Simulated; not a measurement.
# Exchange couplings of KCoF₃

KCoF₃ (space group Pm3̄m, No. 221); a = 4.071 Å. The couplings belong to the antiferromagnetic state, computed with PBEsol+U (a plane-wave cutoff of 420 eV and 4 × 8 × 8 k-points for the magnetic cell of 10 atoms), with U = 3.5 eV on Co d; the moments are 2.58 μB on Co, counted near the atoms alone. They come from small turns of the moments, whose directions were held while everything else could respond. J is defined by E = −Σ J(ij) e(i)·e(j), with unit vectors along the moments and each pair counted twice, so positive values favour parallel moments.

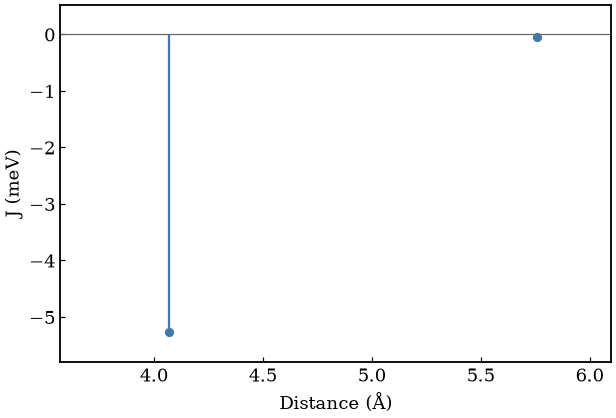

Pairs Co–Co at 4.07 Å (6 neighbours) have the strongest coupling: −5.27 meV, which favours antiparallel moments. No pair farther apart than 4.07 Å has more than a tenth of the largest coupling. As a check, the couplings were set against total energies of other collinear orders: the costliest of the three lies 68.4 meV a magnetic atom above this state in self-consistent runs, and 63.2 meV by the couplings. The measured Néel temperature is about 117 K (PMC9892507).

What the underlying runs cost (PBEsol+U, spin-polarised, KCoF3, cutoff 420 eV), all on 8 threads of Arm Neoverse V1, shared host:

| run | atoms | k-mesh | wall time |
| --- | --- | --- | --- |
| SCF | 5 | 8×8×8 | 36 s |
| SCF | 10 | 8×8×4 | 16 s |
| SCF | 10 | 8×4×8 | 23 s |
| SCF, exchange couplings and bands, from a saved state | 10 | 4×8×8 | 31 min |

Each time is that of one step. Some steps read the files of earlier runs, which need not all be listed here.
